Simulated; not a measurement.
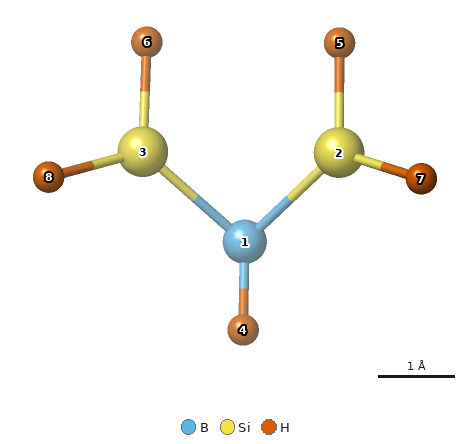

**Figure 1.** The input geometry (ball-and-stick view, seen on its broad side; atoms are numbered from 1 in the order of the input).

**Single-point calculation, with input and output: BSi₂H₅**

- system: BSi₂H₅
- method: RHF-CCSD(T), frozen core/def2-TZVPP

The geometry comes from this level: PBE0-D4/def2-TZVP.

Input file
```yaml
crystal:
  periodic: [false, false, false]
  atoms:
    - {symbol: B, position_ang: [-1.122358, 0.198098, -0.909758]}
    - {symbol: Si, position_ang: [-0.045745, 1.645000, -0.386614]}
    - {symbol: Si, position_ang: [-0.214673, -0.874617, 0.335912]}
    - {symbol: H, position_ang: [-1.367440, -0.107528, -2.032849]}
    - {symbol: H, position_ang: [0.222817, 2.007518, 1.026022]}
    - {symbol: H, position_ang: [0.056910, -0.466891, 1.735587]}
    - {symbol: H, position_ang: [0.691156, 2.567104, -1.292215]}
    - {symbol: H, position_ang: [0.370285, -2.218414, 0.080092]}
basis:
  gaussian: {orbitals: def2-TZVPP}
correlation: {method: ccsd_t}
```

Hardware: 2 threads of AMD EPYC, 11 GiB of memory available, shared host.

Run as:
```bash
dft run in.yaml --threads 2 --pin off --events-out ev --progress --plain --max-ram 4352MiB
```

Output
```
Functional definition: HF
  name "HF"
  cite "Fock, Z. Phys. 61, 126 (1930) doi:10.1007/BF01340294"
  parent pbe
  exchange = exact_x
  correlation = 0
1056 factors; integrals over basis functions are off by at most 1.1e-3 eV
mean field evaluation 1: about -16471.2253 eV, gradient 2.1e1 eV
mean field evaluation 2: about -16471.4606 eV, gradient 2.1e1 eV
mean field evaluation 4: about -16473.4030 eV, gradient 3.1e0 eV
mean field evaluation 8: about -16473.4541 eV, gradient 1.5e-1 eV
mean field evaluation 16: about -16472.8399 eV, gradient 9.0e0 eV
mean field -16473.45447421 eV, -605.3882858189 hartree, gradient 2.5e-6 eV, S^2 0.000000; 0 other end points of the search recorded, 0 dependent functions left out
11 core orbitals not correlated: weight in the atoms' cores, before any rotation towards them, 1.000 or more for the frozen orbitals, at most 0.000 for the correlated occupied ones
reference -16473.45447421 eV, -605.3882858189 hartree; 8, 8 occupied and 166, 166 virtual orbitals, 1056 factors
second order -9.68253939 eV of doubles, -0.00000000 eV of singles
cycle   1  -10.49781108 eV  change   -8.2e-1 eV  update   8.8e-2
cycle   2  -10.87416218 eV  change   -3.8e-1 eV  update   2.9e-2
cycle   3  -10.92982770 eV  change   -5.6e-2 eV  update   1.2e-2
cycle   4  -10.92634604 eV  change    3.5e-3 eV  update   3.7e-3
cycle   5  -10.92512358 eV  change    1.2e-3 eV  update   1.4e-3
cycle   6  -10.92493530 eV  change    1.9e-4 eV  update   6.5e-4
cycle   7  -10.92510673 eV  change   -1.7e-4 eV  update   2.6e-4
cycle   8  -10.92519113 eV  change   -8.4e-5 eV  update   1.0e-4
cycle   9  -10.92517346 eV  change    1.8e-5 eV  update   3.4e-5
cycle  10  -10.92516279 eV  change    1.1e-5 eV  update   1.2e-5
```

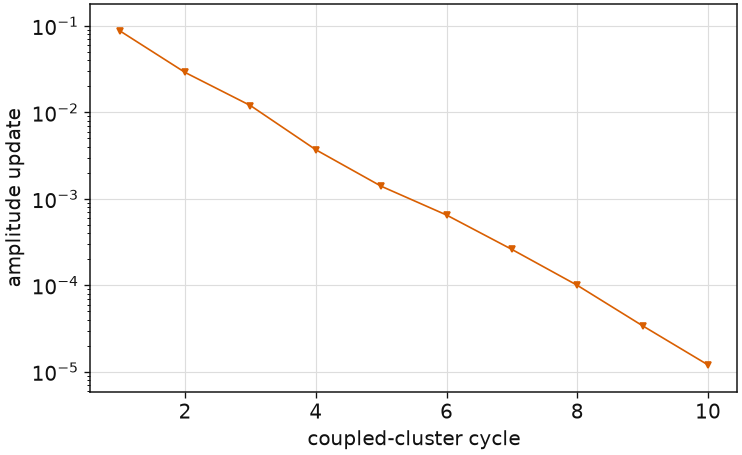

**Figure 2.** Convergence of the coupled-cluster equations: amplitude update against the coupled-cluster cycle. The residual falls at every step.

```
perturbative correction -0.53513535 eV, -0.0196658615 hartree
Total energy: -16484.91477236 eV, -605.8094440077 hartree
```

Key numbers

| quantity | value |
| --- | --- |
| outcome | converged |
| total energy | −16484.9148 eV |
| mean-field energy | −16473.4545 eV |
| CCSD correlation | −10.9252 eV |
| (T) correction | −0.5351 eV |
| T1 diagnostic | 0.015 |
| SCF solution under orbital rotations | stable |
| wall time | 20 s (CPU time 38 s) |
| peak memory | 1.7 GiB |
